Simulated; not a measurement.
# Single-point calculation of C₁₀H₂₆GaN (charge +1)

- system: C₁₀H₂₆GaN (Ga(NH2tBu)Et3), charge +1, multiplicity 2
- method: UKS PBE-D4/def2-SVP

The geometry comes from this level: PBE-D4/def2-SVP.

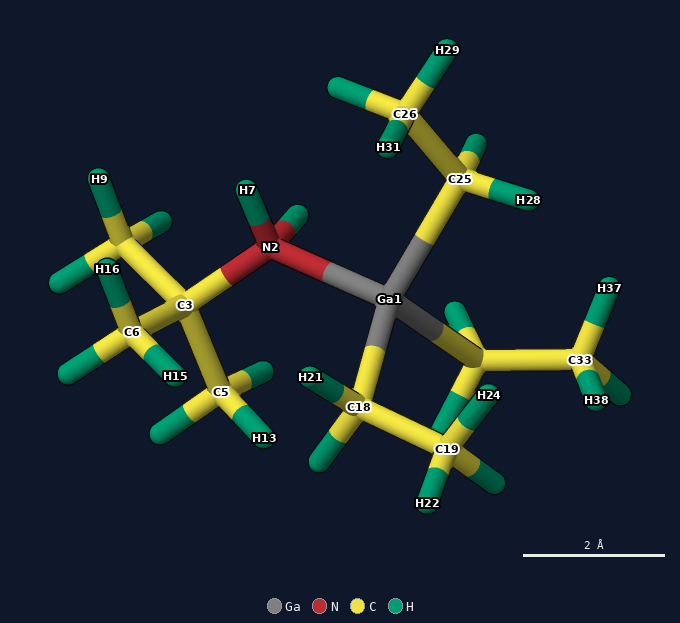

The structure as given in the input (stick view, seen at a tilt; atoms are numbered from 1 in the order of the input). Sticks mark near contacts. Bond lengths as drawn: C–C 1.49 to 1.54 Å, C–Ga 1.99 to 2.26 Å, C–H 1.11 to 1.12 Å, C–N 1.52 Å, Ga–N 2.12 Å and H–N 1.03 Å.

Key numbers:

| quantity | value |
| --- | --- |
| outcome | converged |
| total energy | −64616.6237 eV |
| mean-field energy | −64615.6093 eV |
| dispersion energy | −1.0144 eV |
| ⟨S²⟩ | 0.753 |
| SCF solution under orbital rotations | stable |
| HOMO (either spin) | −9.55 eV |
| LUMO (either spin) | −8.54 eV |
| hardware | 4 threads of Arm Neoverse V1, 23 GiB of memory available, shared host |
| wall time | 19 s (CPU time 72 s) |
| peak memory | 0.93 GiB |

The input:
```yaml
crystal:
  periodic: [false, false, false]
  atoms:
    - {symbol: Ga, position_ang: [-0.130962, 0.450826, -0.706693]}
    - {symbol: N, position_ang: [-0.305462, 0.208970, 1.390685]}
    - {symbol: C, position_ang: [0.452941, -0.815484, 2.220936]}
    - {symbol: C, position_ang: [-0.124522, -0.793730, 3.644014]}
    - {symbol: C, position_ang: [0.250470, -2.189862, 1.573865]}
    - {symbol: C, position_ang: [1.931121, -0.411507, 2.231307]}
    - {symbol: H, position_ang: [-0.121089, 1.144121, 1.792715]}
    - {symbol: H, position_ang: [-1.316513, 0.068230, 1.556773]}
    - {symbol: H, position_ang: [-0.014360, 0.205667, 4.113041]}
    - {symbol: H, position_ang: [0.407727, -1.521449, 4.286965]}
    - {symbol: H, position_ang: [-1.199774, -1.069613, 3.651591]}
    - {symbol: H, position_ang: [-0.824478, -2.458317, 1.510724]}
    - {symbol: H, position_ang: [0.689566, -2.230204, 0.557102]}
    - {symbol: H, position_ang: [0.748250, -2.970490, 2.180240]}
    - {symbol: H, position_ang: [2.368131, -0.409620, 1.214584]}
    - {symbol: H, position_ang: [2.073431, 0.593721, 2.679626]}
    - {symbol: H, position_ang: [2.511138, -1.128220, 2.843684]}
    - {symbol: C, position_ang: [1.663311, -0.040242, -1.411919]}
    - {symbol: C, position_ang: [1.751381, 0.051540, -2.938078]}
    - {symbol: H, position_ang: [1.958404, -1.045203, -1.046371]}
    - {symbol: H, position_ang: [2.358493, 0.684087, -0.928116]}
    - {symbol: H, position_ang: [2.790845, -0.118669, -3.289437]}
    - {symbol: H, position_ang: [1.121458, -0.711579, -3.440573]}
    - {symbol: H, position_ang: [1.442928, 1.045631, -3.322697]}
    - {symbol: C, position_ang: [-1.282287, 2.076820, -0.966564]}
    - {symbol: C, position_ang: [-0.656577, 3.295351, -0.280772]}
    - {symbol: H, position_ang: [-2.312452, 1.876956, -0.605737]}
    - {symbol: H, position_ang: [-1.346827, 2.217769, -2.065977]}
    - {symbol: H, position_ang: [-1.244489, 4.213849, -0.500153]}
    - {symbol: H, position_ang: [-0.632194, 3.207805, 0.826738]}
    - {symbol: H, position_ang: [0.379785, 3.496342, -0.623406]}
    - {symbol: C, position_ang: [-1.539119, -1.119763, -1.511144]}
    - {symbol: C, position_ang: [-2.074613, -0.735851, -2.846071]}
    - {symbol: H, position_ang: [-2.252147, -1.117476, -0.663976]}
    - {symbol: H, position_ang: [-0.802745, -1.944927, -1.477155]}
    - {symbol: H, position_ang: [-2.711488, -1.572552, -3.230022]}
    - {symbol: H, position_ang: [-2.726471, 0.158744, -2.813154]}
    - {symbol: H, position_ang: [-1.280819, -0.591685, -3.606576]}
basis:
  gaussian: {orbitals: def2-SVP, initial_orbitals: start.molden}
total_charge: 1
magnetization: {spin_polarized: true, initial_magnetization: 1}
hamiltonian: {xc: pbe, dispersion: d4}
scf: {omitted_lower_state_checks: [starts]}
output: {orbitals: {seedname: orbitals}}
```

Launch command:
```bash
dft run in.yaml --threads 4 --pin off --events-out ev --progress --plain --max-ram 6963MiB
```

The program's output:
```
Functional definition: PBE
  name "PBE"
  cite "Perdew, Burke & Ernzerhof, Phys. Rev. Lett. 77, 3865 (1996) doi:10.1103/PhysRevLett.77.3865"
  parent pbe
  parameter kappa = 0.804
  parameter beta = 0.06672455060314922
  exchange = pbe_x(kappa = kappa, mu = beta*pi^2/3)
  correlation = pbe_c(beta = beta)
these checks for a lower state are left out or cut short: starts
3615 factors; their error is unknown
mean field evaluation 1: about -64615.5619 eV, gradient 7.1e0 eV
mean field evaluation 2: about -64615.7732 eV, gradient 2.6e-1 eV
mean field evaluation 4: about -64615.6092 eV, gradient 3.9e-3 eV
mean field -64615.60924202 eV, -2374.5798416112 hartree, gradient 2.2e-5 eV, S^2 0.752603; 0 other end points of the search recorded, 0 dependent functions left out
reference -64615.60930470 eV, -2374.5798439146 hartree; 62, 61 occupied and 254, 255 virtual orbitals, 3615 factors
Total energy: -64616.62370776 eV, -2374.6171225394 hartree
Checks for a lower state left out: starts
```

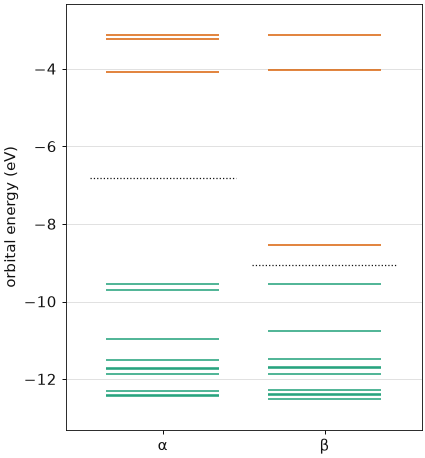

Orbital energies near the frontier for α and β spins; the dotted line parts filled from empty levels, and levels within 0.02 eV of each other stand side by side. α: highest filled −9.56 eV, lowest empty −4.08 eV, 5.48 eV apart; β: highest filled −9.55 eV, lowest empty −8.54 eV, 1.01 eV apart.
